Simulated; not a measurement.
# Phonon dispersion of Ca₃TlN

Ca₃TlN (space group Pm3̄m, No. 221), with a = 4.875 Å. The plot shows phonons computed with PBEsol by density-functional perturbation theory on 2 × 2 × 2 wavevectors (a plane-wave cutoff of 420 eV and 8 × 8 × 8 k-points), at the computed lattice constants.

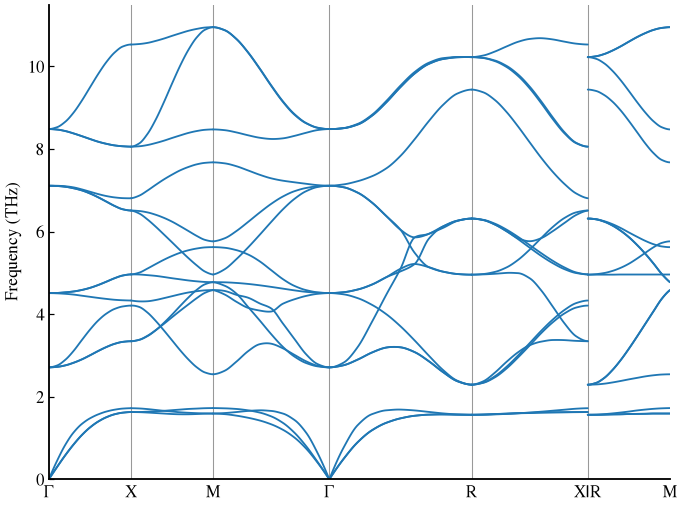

## Exercises

1. What do the slopes of the acoustic branches at Γ tell?
2. How many atoms does the primitive cell hold, judging by the number of branches?
3. What is the highest frequency on the path, in THz and in meV?
4. Which of the acoustic branches coincide along a line from Γ?

## Answers

1. The slopes of the acoustic branches next to Γ give speeds of sound towards X of 2.9 km/s for the two transverse waves and 4.4 km/s for the longitudinal one.
2. Five: there are 15 branches, three for each atom.
3. 10.95 THz, which is 45.3 meV.
4. Along Γ–X, for example, the two lowest branches coincide: they are the transverse acoustic pair, which reaches 1.63 THz at X.

Whether Ca₃TlN takes this structure at room conditions isn't tested here.

Run time: 4.6 min on 4 threads of Arm Neoverse V1, shared host (DFPT phonons, PBEsol, Ca3TlN, 5 atoms, k-mesh 8×8×8, cutoff 420 eV, q-mesh 2×2×2).
